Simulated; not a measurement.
## Single-point calculation, with input and output: CH3OS (charge −1)

CH3OS, charge −1, computed with RKS r2SCAN-D4/def2-TZVPPD.

The geometry comes from this level: PBE0-D4/def2-TZVPD.

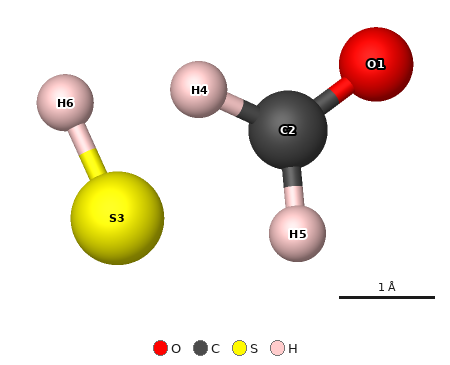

Fig. 1: The input geometry (ball-and-stick view, seen at a tilt; atoms are numbered from 1 in the order of the input).

The input
```yaml
crystal:
  periodic: [false, false, false]
  atoms:
    - {symbol: O, position_ang: [0.628081, -0.260817, -1.669761]}
    - {symbol: C, position_ang: [0.127004, -0.646019, -0.628247]}
    - {symbol: S, position_ang: [-0.891296, 1.165342, 1.112097]}
    - {symbol: H, position_ang: [0.723722, -0.853271, 0.275541]}
    - {symbol: H, position_ang: [-0.921158, -0.986063, -0.568330]}
    - {symbol: H, position_ang: [0.333645, 1.580828, 1.478701]}
basis:
  gaussian: {orbitals: "def2-TZVPPD.json"}
total_charge: -1
hamiltonian: {xc: r2scan, dispersion: d4}
```

Hardware: 2 threads of Arm Neoverse V2, 23 GiB of memory available, shared host.

Run as:
```bash
dft run in.yaml --threads 2 --pin off --events-out ev --progress --plain --max-ram 4352MiB
```

Log
```
Functional definition: r2SCAN
  name "r2SCAN"
  cite "Furness, Kaplan, Ning, Perdew & Sun, J. Phys. Chem. Lett. 11, 8208 (2020) doi:10.1021/acs.jpclett.0c02405"
  cite "Furness, Kaplan, Ning, Perdew & Sun, J. Phys. Chem. Lett. 11, 9248 (2020) doi:10.1021/acs.jpclett.0c03077"
  parent r2scan
  parameter k0 = 0.174
  parameter k1 = 0.065
  parameter a1 = 4.9479
  exchange = r2scan_x(k0 = k0, k1 = k1, a1 = a1)
  correlation = r2scan_c
853 factors; their error is unknown
mean field evaluation 1: about -13967.2850 eV, gradient 1.7e1 eV
mean field evaluation 2: about -13966.3638 eV, gradient 2.3e1 eV
mean field evaluation 4: about -13968.1389 eV, gradient 3.3e0 eV
mean field evaluation 8: about -13968.1575 eV, gradient 2.7e-1 eV
mean field evaluation 16: about -13968.1331 eV, gradient 5.0e-4 eV
mean field -13968.13313776 eV, -513.3194248721 hartree, gradient 4.3e-5 eV, S^2 0.000000; 0 other end points of the search recorded, 0 dependent functions left out
reference -13968.13315778 eV, -513.3194256076 hartree; 17, 17 occupied and 162, 162 virtual orbitals, 853 factors
Total energy: -13968.15692138 eV, -513.3202989038 hartree
```

Results in brief

| quantity | value |
| --- | --- |
| outcome | converged |
| total energy | −13968.1569 eV |
| mean-field energy | −13968.1332 eV |
| dispersion energy | −0.0238 eV |
| SCF solution under orbital rotations | stable |
| wall time | 3.2 s (CPU time 5.9 s) |
| peak memory | 0.19 GiB |
